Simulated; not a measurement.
# Magnetic order in a calculation of GdRh₂Si₂

GdRh₂Si₂, tetragonal, space group I4/mmm (No. 139). Collinear spins, PBEsol+U. Arrows show the moments; their direction in space is only a way to draw them. Other atoms are drawn small. Thin lines mark a cell that repeats in the calculation.

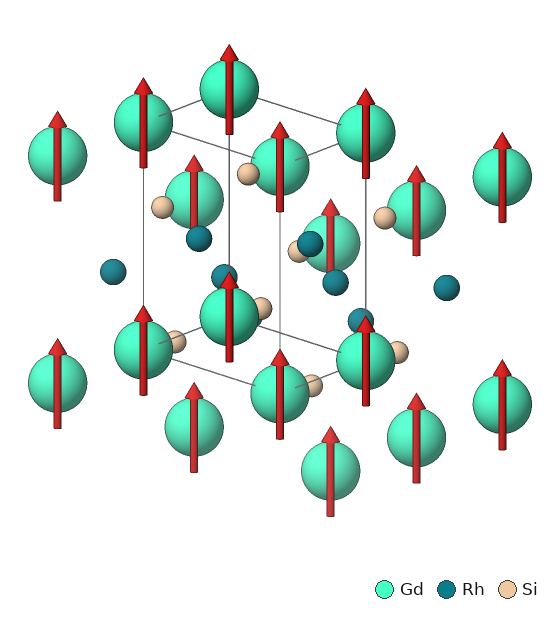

The Gd atoms carry 7.09 μB each, as the program attributes them to the atoms. The cell that ran holds one such atom, so the moments of all Gd atoms are parallel by construction. Whether this order is the lowest in energy takes runs of other orders to tell.

Run time: 47 s on 4 threads of Arm Neoverse V1, shared host (SCF, PBEsol+U, spin-polarised, GdSi2Rh2, 5 atoms, k-mesh 14×14×14, cutoff 420 eV).
